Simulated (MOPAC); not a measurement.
# C4H8 (cis-2-butene): PM6-ORG, part 2 of 2

MOPAC 23.2.5. The steps go on from the part before.

### 3 The doublet cation: a geometry optimisation at PM6-ORG

The input, input.mop:

```
PM6-ORG DOUBLET GNORM=0.05 CYCLES=300 DISP UHF CHARGE=1 THREADS=1 AUX(PRECISION=6)
PM6-ORG optimise

C     -1.030869 +1     1.146169 +1    -0.149094 +1
C     -0.542950 +1     0.201661 +1     0.901106 +1
C      0.408362 +1    -0.711642 +1     0.695433 +1
C      1.107063 +1    -0.905520 +1    -0.611200 +1
H     -1.461884 +1     0.605700 +1    -1.002017 +1
H     -1.799178 +1     1.824443 +1     0.236435 +1
H     -0.212556 +1     1.760985 +1    -0.546677 +1
H     -1.013332 +1     0.291643 +1     1.875801 +1
H      0.717947 +1    -1.370286 +1     1.501495 +1
H      0.399590 +1    -1.178754 +1    -1.405019 +1
H      1.607544 +1     0.015429 +1    -0.938433 +1
H      1.864827 +1    -1.694024 +1    -0.556246 +1
```

Launch:

```
$ mopac input.mop
```

input.out:

```text
MOPAC v23.2.5
PM6-ORG CALCULATION RESULTS

 *  PM6-ORG    - The PM6-ORG Hamiltonian to be used
 *  DOUBLET    - SPIN STATE DEFINED AS A DOUBLET
 *  UHF        - UNRESTRICTED HARTREE-FOCK CALCULATION
 *
 *
 *
 *                 CHARGE ON SYSTEM = +1
 *
 *
 *
 *  THREADS=1  - MULTI-THREADING NOT USED
 *  CYCLES=    - DO A MAXIMUM OF 300 STEPS
 *  GNORM      - EXIT WHEN GRADIENT NORM DROPS BELOW 0.050
 *  AUX        - OUTPUT AUXILIARY INFORMATION
 *  DISP       - PRINT DISPERSION AND HYDROGEN BOND ENERGIES
PM6-ORG DOUBLET GNORM=0.05 CYCLES=300 DISP UHF CHARGE=1 THREADS=1 AUX(PRECISION=6)
 PM6-ORG optimise

   ATOM   CHEMICAL          X               Y               Z
  NUMBER   SYMBOL      (ANGSTROMS)     (ANGSTROMS)     (ANGSTROMS)

     1       C         -1.03086900  *   1.14616900  *  -0.14909400  *
     2       C         -0.54295000  *   0.20166100  *   0.90110600  *
     3       C          0.40836200  *  -0.71164200  *   0.69543300  *
     4       C          1.10706300  *  -0.90552000  *  -0.61120000  *
     5       H         -1.46188400  *   0.60570000  *  -1.00201700  *
     6       H         -1.79917800  *   1.82444300  *   0.23643500  *
     7       H         -0.21255600  *   1.76098500  *  -0.54667700  *
     8       H         -1.01333200  *   0.29164300  *   1.87580100  *
     9       H          0.71794700  *  -1.37028600  *   1.50149500  *
    10       H          0.39959000  *  -1.17875400  *  -1.40501900  *
    11       H          1.60754400  *   0.01542900  *  -0.93843300  *
    12       H          1.86482700  *  -1.69402400  *  -0.55624600  *

          CARTESIAN COORDINATES

    NO.       ATOM           X           Y           Z

     1         C         -1.0309      1.1462     -0.1491
     2         C         -0.5430      0.2017      0.9011
     3         C          0.4084     -0.7116      0.6954
     4         C          1.1071     -0.9055     -0.6112
     5         H         -1.4619      0.6057     -1.0020
     6         H         -1.7992      1.8244      0.2364
     7         H         -0.2126      1.7610     -0.5467
     8         H         -1.0133      0.2916      1.8758
     9         H          0.7179     -1.3703      1.5015
    10         H          0.3996     -1.1788     -1.4050
    11         H          1.6075      0.0154     -0.9384
    12         H          1.8648     -1.6940     -0.5562

           Empirical Formula: C4 H8  =    12 atoms

      MOLECULAR POINT GROUP   :   C2v

 DOUBLET STATE CALCULATION

          UHF CALCULATION, NO. OF ALPHA ELECTRONS =   12
                           NO. OF BETA  ELECTRONS =   11

          Geometry optimization using EF

          DIAGONAL MATRIX USED AS START HESSIAN

 CYCLE:     1 TIME:   0.016 TIME LEFT:  2.00D  GRAD.:   206.842 HEAT:  211.3058
 CYCLE:     2 TIME:   0.000 TIME LEFT:  2.00D  GRAD.:    89.712 HEAT:  206.1955
 CYCLE:     3 TIME:   0.008 TIME LEFT:  2.00D  GRAD.:    53.690 HEAT:  205.4034
 CYCLE:     4 TIME:   0.008 TIME LEFT:  2.00D  GRAD.:    42.898 HEAT:  204.8108
 CYCLE:     5 TIME:   0.000 TIME LEFT:  2.00D  GRAD.:    25.196 HEAT:  204.3792
 CYCLE:     6 TIME:   0.008 TIME LEFT:  2.00D  GRAD.:    18.163 HEAT:  204.2252
 CYCLE:     7 TIME:   0.000 TIME LEFT:  2.00D  GRAD.:    16.856 HEAT:  204.1997
 CYCLE:     8 TIME:   0.000 TIME LEFT:  2.00D  GRAD.:     8.114 HEAT:  204.0984
 CYCLE:     9 TIME:   0.008 TIME LEFT:  2.00D  GRAD.:     4.490 HEAT:  204.0789
 CYCLE:    10 TIME:   0.000 TIME LEFT:  2.00D  GRAD.:     3.031 HEAT:  204.0658
[... 163 lines of further cycles ...]
 CYCLE:   174 TIME:   0.008 TIME LEFT:  2.00D  GRAD.:     0.112 HEAT:  202.7286
 CYCLE:   175 TIME:   0.000 TIME LEFT:  2.00D  GRAD.:     0.073 HEAT:  202.7285
 CYCLE:   176 TIME:   0.000 TIME LEFT:  2.00D  GRAD.:     0.114 HEAT:  202.7285
 CYCLE:   177 TIME:   0.008 TIME LEFT:  2.00D  GRAD.:     0.160 HEAT:  202.7285
 CYCLE:   178 TIME:   0.000 TIME LEFT:  2.00D  GRAD.:     1.571 HEAT:  202.7304
 CYCLE:   179 TIME:   0.000 TIME LEFT:  2.00D  GRAD.:     0.100 HEAT:  202.7284
 CYCLE:   180 TIME:   0.008 TIME LEFT:  2.00D  GRAD.:     0.052 HEAT:  202.7284
 CYCLE:   181 TIME:   0.000 TIME LEFT:  2.00D  GRAD.:     0.075 HEAT:  202.7284
 CYCLE:   182 TIME:   0.000 TIME LEFT:  2.00D  GRAD.:     0.595 HEAT:  202.7285
 CYCLE:   183 TIME:   0.008 TIME LEFT:  2.00D  GRAD.:     0.043 HEAT:  202.7284

     GRADIENT =  0.04316 IS LESS THAN CUTOFF =  0.05000

 -------------------------------------------------------------------------------
 PM6-ORG DOUBLET GNORM=0.05 CYCLES=300 DISP UHF CHARGE=1 THREADS=1 AUX(PRECISION=6)
 PM6-ORG optimise

     GEOMETRY OPTIMISED USING EIGENVECTOR FOLLOWING (EF).
     SCF FIELD WAS ACHIEVED

                              PM6-ORG CALCULATION

          FINAL HEAT OF FORMATION =        202.72844 KCAL/MOL =     848.21578 KJ/MOL

          TOTAL ENERGY            =     -13575.42383 KCAL/MOL = ELECTRONIC ENERGY + CORE-CORE REPULSION
          ENERGY OF ATOMS         =      13784.20373 KCAL/MOL
                              SUM =        208.77990 KCAL/MOL
          DISPERSION ENERGY       =        -17.89403 KCAL/MOL
          H - H CORRECTION ENERGY =         11.84256 KCAL/MOL
                              SUM =        202.72844 KCAL/MOL = FINAL HEAT OF FORMATION

          TOTAL ENERGY            =       -588.68609 EV
          ELECTRONIC ENERGY       =      -2198.52247 EV
          CORE-CORE REPULSION     =       1609.83638 EV
          COSMO AREA              =        109.60 SQUARE ANGSTROMS
          COSMO VOLUME            =         93.94 CUBIC ANGSTROMS

          GRADIENT NORM           =          0.04316          =       0.01246 PER ATOM
          IONIZATION POTENTIAL    =         16.382825 EV
          ALPHA SOMO LUMO (EV)    =        -16.383 -6.594
          BETA  SOMO LUMO (EV)    =        -18.862 -8.047
          NO. OF ALPHA ELECTRONS  =         12
          NO. OF BETA  ELECTRONS  =         11
          MOLECULAR WEIGHT        =         56.1072         POINT GROUP:  C2

          MOLECULAR DIMENSIONS (Angstroms)

            Atom       Atom       Distance
            H    10    H     6     5.05364
            H     8    H    12     3.16086
            H     9    H     5     3.14600

          SCF CALCULATIONS        =        221

          WALL-CLOCK TIME         =      0.617 SECONDS
          COMPUTATION TIME        =      0.621 SECONDS

   ATOM   CHEMICAL          X               Y               Z
  NUMBER   SYMBOL      (ANGSTROMS)     (ANGSTROMS)     (ANGSTROMS)

     1       C         -0.94960286  *   1.30171745  *  -0.03837900  *
     2       C         -0.70951412  *   0.11417827  *   0.76360527  *
     3       C          0.38997319  *  -0.76693932  *   0.61313280  *
     4       C          1.15795916  *  -0.94993961  *  -0.60662057  *
     5       H         -1.92864685  *   1.20936197  *  -0.55955269  *
     6       H         -1.12530888  *   2.18733474  *   0.60895458  *
     7       H         -0.17582807  *   1.55626712  *  -0.78302033  *
     8       H         -1.43867077  *  -0.11495931  *   1.55399197  *
     9       H          0.68405802  *  -1.36517239  *   1.48750435  *
    10       H          1.24280104  *  -2.02724218  *  -0.86367862  *
    11       H          0.80484526  *  -0.40080088  *  -1.49643980  *
    12       H          2.22194568  *  -0.68039055  *  -0.42165566  *

                             CARTESIAN COORDINATES

   1    C       -0.949602858     1.301717449    -0.038379004
   2    C       -0.709514118     0.114178268     0.763605268
   3    C        0.389973190    -0.766939316     0.613132798
   4    C        1.157959161    -0.949939608    -0.606620573
   5    H       -1.928646851     1.209361970    -0.559552686
   6    H       -1.125308885     2.187334744     0.608954583
   7    H       -0.175828066     1.556267122    -0.783020325
   8    H       -1.438670772    -0.114959315     1.553991968
   9    H        0.684058018    -1.365172390     1.487504355
  10    H        1.242801043    -2.027242175    -0.863678615
  11    H        0.804845256    -0.400800877    -1.496439797
  12    H        2.221945681    -0.680390546    -0.421655661

           Empirical Formula: C4 H8  =    12 atoms

      MOLECULAR POINT GROUP   :   C2

          ALPHA EIGENVALUES
 -32.16132 -30.40602 -28.58914 -24.67879 -24.08277 -21.59888 -21.45255 -20.23400
 -20.09355 -19.03274 -18.99523 -16.38282  -6.59363  -2.90629  -2.13289  -1.56593
  -0.80315  -0.08973   0.41847   0.45425   0.51659   0.71940   0.81521   1.03245

           BETA EIGENVALUES
 -31.92018 -30.26233 -28.27199 -24.50694 -23.82151 -21.40451 -20.70356 -19.97876
 -19.68084 -18.93580 -18.86228  -8.04671  -4.78482  -2.72034  -1.86217  -1.30560
  -0.65891   0.06657   0.53451   0.56654   0.59868   0.78304   0.87118   1.06579

              NET ATOMIC CHARGES AND DIPOLE CONTRIBUTIONS

  ATOM NO.   TYPE          CHARGE      No. of ELECS.   s-Pop       p-Pop
    1          C          -0.228709        4.2287     0.98513     3.24358
    2          C           0.206275        3.7937     1.10623     2.68750
    3          C           0.206288        3.7937     1.10623     2.68748
    4          C          -0.228653        4.2287     0.98513     3.24352
    5          H           0.149787        0.8502     0.85021
    6          H           0.147224        0.8528     0.85278
    7          H           0.114211        0.8858     0.88579
    8          H           0.111195        0.8888     0.88881
    9          H           0.111211        0.8888     0.88879
   10          H           0.146939        0.8531     0.85306
   11          H           0.114259        0.8857     0.88574
   12          H           0.149974        0.8500     0.85003
 DIPOLE           X         Y         Z       TOTAL
 POINT-CHG.    -0.219    -0.416     0.849     0.971
 HYBRID        -0.033    -0.064     0.132     0.150
 SUM           -0.252    -0.480     0.981     1.121

          ATOMIC ORBITAL ELECTRON POPULATIONS

     Atom    s        px        py        pz
    1  C   0.98513   1.12835   1.02764   1.08759
    2  C   1.10623   0.91042   0.90630   0.87078
    3  C   1.10623   0.84576   0.81365   1.02807
    4  C   0.98513   1.07897   1.13611   1.02845
    5  H   0.85021
    6  H   0.85278
    7  H   0.88579
    8  H   0.88881
    9  H   0.88879
   10  H   0.85306
   11  H   0.88574
   12  H   0.85003

                    (SZ)    =    0.500000
                    (S**2)  =    0.754258

          ATOMIC ORBITAL SPIN POPULATIONS

    Atom   Total    s     px     py     pz
         Atomic
    1  C -0.0119 -0.005  0.001 -0.019  0.012
    2  C  0.4604  0.011  0.108  0.108  0.234
    3  C  0.4605  0.011  0.174  0.246  0.030
    4  C -0.0118 -0.005  0.005  0.002 -0.014
    5  H  0.0408  0.041
    6  H  0.0272  0.027
    7  H  0.0003  0.000
    8  H -0.0170 -0.017
    9  H -0.0170 -0.017
   10  H  0.0268  0.027
   11  H  0.0003  0.000
   12  H  0.0413  0.041

 *                    *
 * JOB ENDED NORMALLY *
 *                    *

 TOTAL JOB TIME:             0.62 SECONDS

 == MOPAC DONE ==
```

Wall time 0.65 s (1 thread of Arm Neoverse N1, shared host).

The path in brief:

```tsv
step	energy from the first frame kept (eV)	largest force (eV/Å)
0	0.0000	6.1426
8	-0.3134	0.1158
16	-0.3144	0.0356
24	-0.3145	0.0058
32	-0.3146	0.0018
40	-0.3146	0.0014
48	-0.3146	0.0014
56	-0.3162	0.0453
64	-0.3244	0.1803
72	-0.3366	0.0578
80	-0.3472	0.0670
88	-0.3536	0.1091
96	-0.3559	0.0239
104	-0.3562	0.0667
112	-0.3620	0.2071
120	-0.3680	0.0408
128	-0.3686	0.0697
136	-0.3704	0.0230
144	-0.3705	0.0202
152	-0.3714	0.0147
160	-0.3719	0.0072
168	-0.3719	0.0233
176	-0.3719	0.0033
182	-0.3719	0.0011
```

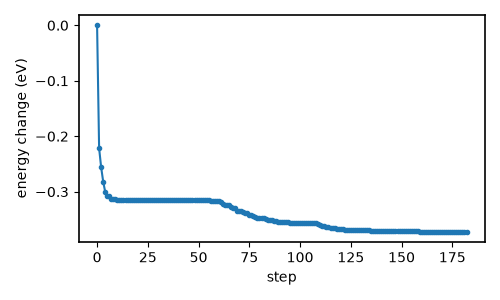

Energy along the run.

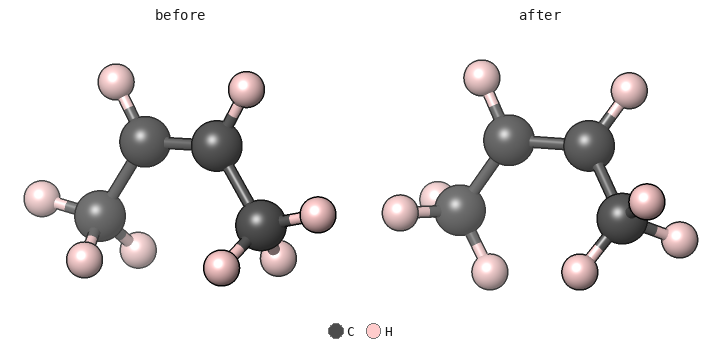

Before and after, at one scale.

After the run. Bond lengths: C1–C2 1.453 Å, C2–C3 1.417 Å, C3–C4 1.453 Å, C1–H5 1.113 Å, C1–H6 1.111 Å, C1–H7 1.104 Å, C2–H8 1.099 Å, C3–H9 1.099 Å, C4–H10 1.111 Å, C4–H11 1.104 Å, C4–H12 1.113 Å. Some angles: C1–C2–C3 125.3°, C2–C3–C4 125.3°, C1–C2–H8 117.2°, C3–C2–H8 117.5°, C2–C1–H5 109.6°, C2–C1–H6 110.9°, C2–C1–H7 116.4°, C2–C3–H9 117.5°, C4–C3–H9 117.2°, C3–C4–H10 110.9°.

### 4 Outcome

What follows sums up all 2 parts.

At PM6-ORG:

| quantity | value |
| --- | --- |
| run 1, PM6-ORG: total energy at the end | -21.96258 Eh |
| run 1, PM6-ORG: dipole moment | 0.42 D |
| run 1, PM6-ORG: HOMO energy | -9.70 eV |
| run 1, PM6-ORG: LUMO energy | 1.84 eV |
| run 1, PM6-ORG: HOMO–LUMO gap | 11.54 eV |
| run 1, PM6-ORG: dispersion energy | -77.01 kJ/mol |
| run 1, PM6-ORG: heat of formation | -3.9 kcal/mol |
| doublet cation: total energy at the end | -21.63381 Eh |
| doublet cation: HOMO energy (over α and β) | -16.38 eV |
| doublet cation: LUMO energy (over α and β) | -8.05 eV |
| doublet cation: dispersion energy | -74.87 kJ/mol |
| doublet cation: heat of formation | 202.7 kcal/mol |
| doublet cation: ⟨S²⟩ | 0.754 |
| adiabatic ionisation energy (to the doublet cation, no zero-point term) | 8.961 eV |

The adiabatic ionisation energy (to the doublet cation, no zero-point term) is 8.96 eV (865 kJ/mol). The optimisation (run 1, PM6-ORG) took 49 steps and changed the energy by -0.070 eV. Experiment gives 0.26 D for the dipole moment (NIST CCCBDB), so the computed value is 0.16 D (60 %) too high. The measured heat of formation at 298 K is -1.8 kcal/mol (Active Thermochemical Tables); the method is off by -2.2 kcal/mol. The optimisation (doublet cation) took 182 steps and changed the energy by -0.372 eV.
